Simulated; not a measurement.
# CdWO₄: states at the band edges and the Seebeck coefficient

CdWO₄, monoclinic, space group P2/c (No. 13); a = 5.040 Å, b = 5.870 Å, c = 5.084 Å and β = 91.5°. The bands were computed in the unnamed code with LDA and spin–orbit coupling on 6 × 6 × 6 k-points. Transport follows from them with one relaxation time τ for all states and with bands that stay as they are when carriers are added. The run uses the measured cell.

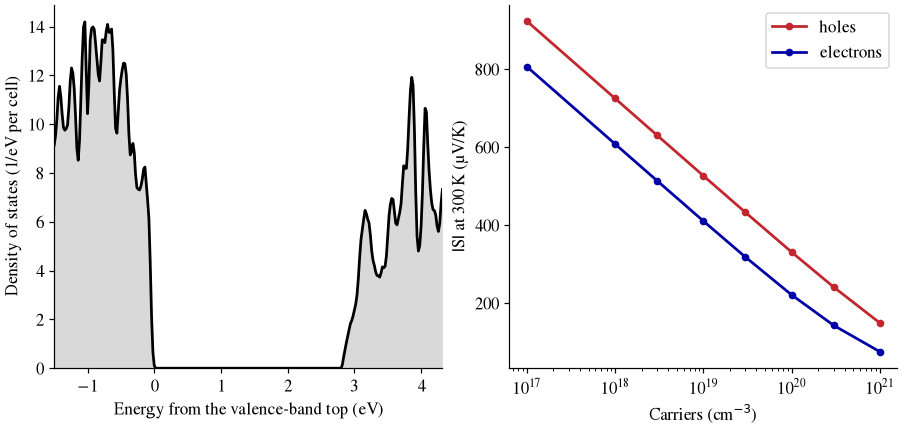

The computed gap is 2.83 eV; gaps from LDA are as a rule too small. Within 0.3 eV of the edges of the gap the cell has 1.9 states below and 0.77 above, both spins counted. Where an edge holds more states, the same number of carriers leaves the Fermi level further out of the band, so |S| is larger for holes: 331 against 221 µV/K for electrons at 10²⁰ cm⁻³.

Wall times in the study that this comes from, which may hold more runs than are used here (unnamed code, CdWO4, 12 atoms, cutoff 420 eV), all on 4 threads of Intel Xeon at 2.50GHz (Skylake/Cascade Lake), shared host:

| run | level | k-mesh | dense mesh | runs | wall time |
| --- | --- | --- | --- | --- | --- |
| SCF | LDA | 4×4×4 | – | 1 | 10 s |
| relaxation of atoms | LDA | 6×4×6 | – | 1 | 2.7 min |
| SCF | LDA, spin-orbit | 6×4×6 | – | 1 | 2.9 min |
| SCF, dense-mesh levels and bands, from a saved state | LDA, spin-orbit | 6×4×6 | 6×6×6 | 1 | 8.5 min |
| SCF and states at listed k-points, from a saved state | LDA, spin-orbit | 6×4×6 | – | 3 | 4.5 to 9.8 min each |

Each time is that of one step. Some steps read the files of earlier runs, which need not all be listed here.
